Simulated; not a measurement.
# F vacancy in NaF: how the atoms around it move

An F vacancy in NaF, a crystal with space group Fm3̄m: neutral, in a supercell of 53 atoms whose total spin moment was set to 1 μB. The atoms were relaxed with PBEsol.

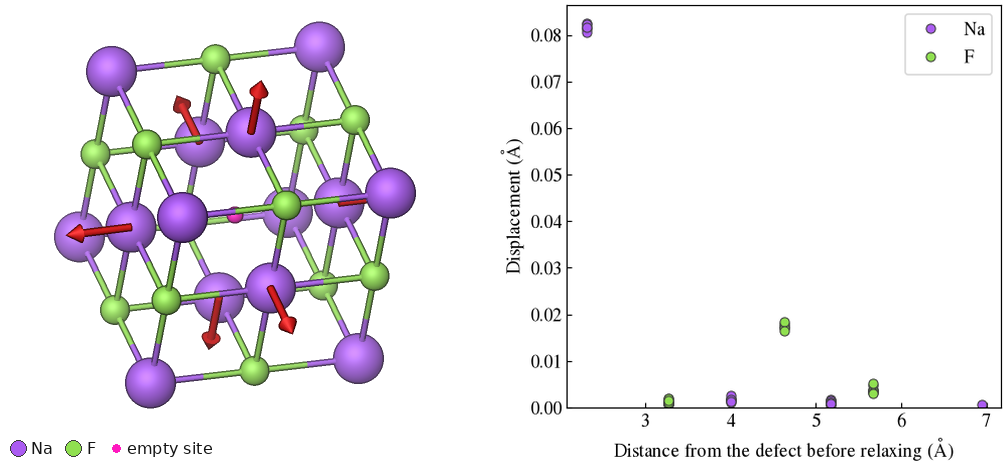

Left: the surroundings of the defect before relaxing, with arrows 18 times as long as the displacements. Right: how far each atom moves.

The nearest neighbours of the empty site are six Na. Their distance from it grows from 2.31 to 2.40 Å on average. The largest displacement is 0.08 Å; beyond 4.9 Å, half the shortest distance between a defect and its periodic image, no atom moves by more than 0.01 Å.

Measured cost: 11 s on 4 threads of AMD EPYC 9R45 (Zen 5), shared host (relaxation of atoms, PBEsol, spin-polarised, Na27F26, 53 atoms, k-mesh 1×1×1, cutoff 520 eV).
